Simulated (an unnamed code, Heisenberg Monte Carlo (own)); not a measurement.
# VS2: the spin model worked by hand

Given the computed couplings of VS2, work out by hand what they imply, and check the program's own numbers.

Main program and level: unnamed code; PBEsol with U = 3.2 eV on V d; plane-wave spin-polarised DFT, collinear, PAW, exchange couplings from one run's states; PAW set soft_1.

In doubt: couplings from runs with rigid moments are approximate, which bears on exchange couplings and what follows from them.

## 1. The starting structure

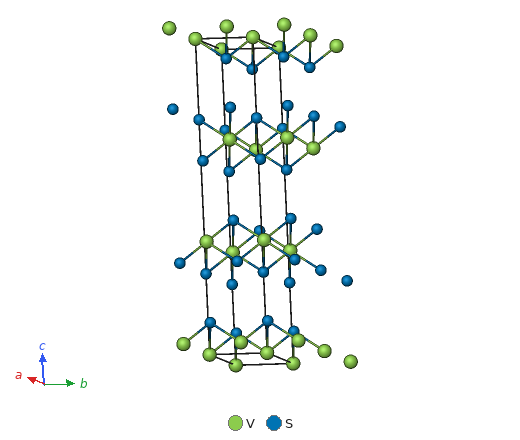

The starting structure, seen from a free direction (vanadium green, sulfur blue). 2×2×1 cells are drawn. This picture shows the conventional cell, with its axes. Bonds to atoms that aren't drawn are left out. Some periodic images of atoms are drawn too.

## 2. The couplings

File input.yaml:

```yaml
crystal:
  lattice:
    - [1.6342749416, 0.9435490774, 6.1413421183]
    - [-1.6342749416, 0.9435490774, 6.1413421183]
    - [0.0, -1.8870981549, 6.1413421183]
  atoms:
    - { symbol: V, position: [0.0, 0.0, 0.0], spin: 1.2 }
    - { symbol: S, position: [0.74390663, 0.74390663, 0.74390663] }
    - { symbol: S, position: [0.25609337, 0.25609337, 0.25609337] }
magnetization:
  spin_polarized: true
kpoints:
  mp_grid: { grid: [10, 10, 10] }
  band_path:
    path:
      - [0.0, 0.0, 0.0]
      - [0.5, 0.5, 0.5]
      - [0.8175967246, 0.1824032754, 0.5]
      - [0.5, -0.1824032754, 0.1824032754]
      - [0.5, 0.0, 0.0]
      - [0.0, 0.0, 0.0]
      - [0.3412016377, -0.3412016377, 0.0]
    npoints: 11
hamiltonian:
  xc: pbesol
  hubbard:
    sites: [{ species: V, l: d, u_eff: 3.2, starting_ns: occupation_matrices }]
    projectors: ortho-atomic
  pseudopotentials: { kind: paw, paw: { folder: soft_1 }, xc_functional: pbe }
scf:
  occupations: { method: fermi_dirac, width: 0.05 }
  lower_state_search: "off"
output:
  write_bands: true
  eigenstates:
    nscf_kmesh: { grid: [10, 10, 10] }
    top_band: c26
    exchange_couplings: { magnetic: [{ species: V }] }
checkpoint:
  read: ground.run
```

Run with:

```
$ dft run input.yaml --threads 4 --pin off --max-ram 8192MiB --backend cpu --events-out ev --progress --plain --runs-dir out
```

Numbers of over 12 decimals in the logs are rounded to 6 here.

What it wrote:

```text
[...]
k-point 0 ↑: bands = [... 9 lower, 6.2991, 6.9963, 7.0954, 7.0954, 8.1235, 8.1235, 10.8716, 10.8716, ... 1 higher]
  k-point 1 ↑: bands = [... 9 lower, 6.1593, 6.6605, 6.7986, 7.1491, 8.0575, 8.3567, 10.3885, 10.7407, ... 1 higher]
  k-point 2 ↑: bands = [... 9 lower, 5.0712, 6.3866, 6.3930, 7.0150, 8.0571, 8.5542, 9.9393, 10.5476, ... 1 higher]
  k-point 115 ↓: bands = [... 9 lower, 5.1423, 7.8231, 7.8231, 8.9386, 8.9386, 10.2781, 11.3307, 11.3307, ... 1 higher]
Occupation matrices written to <dir>
[key lines of the parts left out:]
SCF converged after 14 iterations
Magnetization: 1.0264 μB (13.0132 up, 11.9868 down)
Free energy (F): -4654.493112 eV
Fermi energy:    7.822701 eV
```

It took 2 min on 4 threads of Intel Xeon Platinum 8375C at 2.90GHz (Ice Lake), shared host; peak memory 1.4 GiB; 7.8 min of CPU time.

This run about the ferromagnetic state, at constrained moments, gave the couplings below. The convention is E = −Σ J_ij e_i·e_j over ordered pairs of unit vectors, so every pair counts twice and J > 0 favours parallel moments. The V atoms that carry the moments see the same couplings, so one of them stands for all; s is +1 for neighbours whose moment is parallel in this state and −1 for opposed ones.

| distance (Å) | neighbours z | s | J (meV) |
| --- | --- | --- | --- |
| 3.27 | 6 | +1 | 6.34 |
| 5.66 | 6 | +1 | 0.791 |
| 6.42 | 6 | +1 | 0.264 |
| 6.54 | 6 | +1 | 0.937 |

Shells beyond 6.54 Å are left out: from this cut on the running sum stays, over the next shells, within 2.5 % of the sum out to 11.7 Å, so closeness to the program's value is partly built in; the exercise shows the formula.

## 3. The molecular field

In mean field each spin sees h = 2 J₀ m along its own direction, with J₀ = Σ z s J (the 2 comes from counting each pair twice). For classical unit spins m = coth x − 1/x with x = h/k_BT, which is x/3 for small x, so order sets in at k_BT = 2 J₀/3.

| distance (Å) | z × s × J | term (meV) | running J₀ (meV) | 2 J₀/3k_B (K) |
| --- | --- | --- | --- | --- |
| 3.27 | 6 × (+1) × (6.34) | 38.0 | 38.0 | 294 |
| 5.66 | 6 × (+1) × (0.791) | 4.75 | 42.8 | 331 |
| 6.42 | 6 × (+1) × (0.264) | 1.58 | 44.4 | 343 |
| 6.54 | 6 × (+1) × (0.937) | 5.62 | 50.0 | 387 |

With k_B = 0.08617 meV/K: T = 2 × 49.99 / (3 × 0.08617) = 387 K. The program, summing all shells, gives 401 K.

## 4. Spin waves

A small precession e_i ∝ exp(iq·R_i) about the ferromagnet obeys ħω(q) = (2g/μ)[J(0) − J(q)], without damping, with g = 2, μ = 1.028 the moment in Bohr magnetons that a rotation carries, and J(q) = Σ J cos(q·R). At the point S0, q = (0.341, -0.341, 0.000) in fractions of the reciprocal vectors:

| distance (Å) | z | Σ cos(q·R) | (z − Σ cos) × J (meV) |
| --- | --- | --- | --- |
| 3.27 | 6 | -2.99 | 57.0 |
| 5.66 | 6 | 5.96 | 0.0347 |
| 6.42 | 6 | -0.17 | 1.63 |
| 6.54 | 6 | -2.97 | 8.40 |

The sum is 67.1 meV, so ħω = 4 × 67.08 / 1.028 = 261 meV. The program's branch has 266 meV there.

## 5. Energies of other orders

The energy of a collinear order is −Σ z s J a spin, with the signs s of that order. Summed by program over every pair out to 11.7 Å, against the free energies of self-consistent runs at a smearing of 0.05 eV (meV a magnetic atom, above «ferro +»; q in fractions of the reciprocal vectors of the smallest cell):

| typed order | from the couplings | self-consistent | largest moment (μB) |
| --- | --- | --- | --- |
| antiferro q=(1/2,1/2,1/2) +− | 3.31 | 3.14 | 1.18 |
| antiferro q=(0,1/2,1/2) +− | 60.1 | 46.2 | 1.08 |
| antiferro q=(0,0,1/2) +− | 60.1 | 46.7 | 1.08 |

## 6. Summary of results

| Item | Value |
| --- | --- |
| J₀ from the table | 50.0 meV |
| mean-field temperature by hand | 387 K |
| mean-field temperature of the program | 401 K |
| magnon at S0, by hand and by the program | 261 and 266 meV |

**Reading.** The table gives J₀ = 50.0 meV and a mean-field temperature of 387 K, 3.5 % from the program's value. Summed by distance, the neighbours at 3.27 Å support the order most, with 38.0 meV. The couplings miss the energies of the other orders by up to 30 %; leaving out the last 1 Å of pairs moves the sums by up to 0.0232 meV. Fluctuations lower the estimate: 268 K by Tyablikov, 277 K by Monte Carlo (own code), smoothed heat-capacity peak and 261 K by its susceptibility peak, against 401 K in mean field.

To bear in mind: In sibling runs with other settings (the kind of rotation, the Hubbard U and strain; 1 of 12 at rigid moments) the mean-field temperature, where this order stays the lowest by its couplings, runs from 271 to 554 K; it is not, or not firmly, in 1 (U = 0). This exercise is set only for crystals whose listed pairs give the program's mean-field value within 4 %, so that agreement is no test of the method. Temperatures are for classical spins of fixed length. The cell is a computed entry of a database, at its computed volume; whether it is the phase that this substance takes at low temperature was not checked, so the results belong to this structure alone. The program's own search for lower states was off in the run that this rests on.

[Logs and program files are shortened in this print: banners, set-up blocks, solver, clock and traceback lines can be left out without a mark of their own.]

[Logs are printed without paths, hosts, clocks, repeated set-up lines and the standing remarks that a program may print on its own settings, such as how far it seeks lower states.]

[Hosts, paths, dates, database ids (printed as entryN), source tags and the programs' standing remarks are cut or masked in the printed files.]

[Where a cell is said to come from a database of computed structures, the database is the Materials Project.]
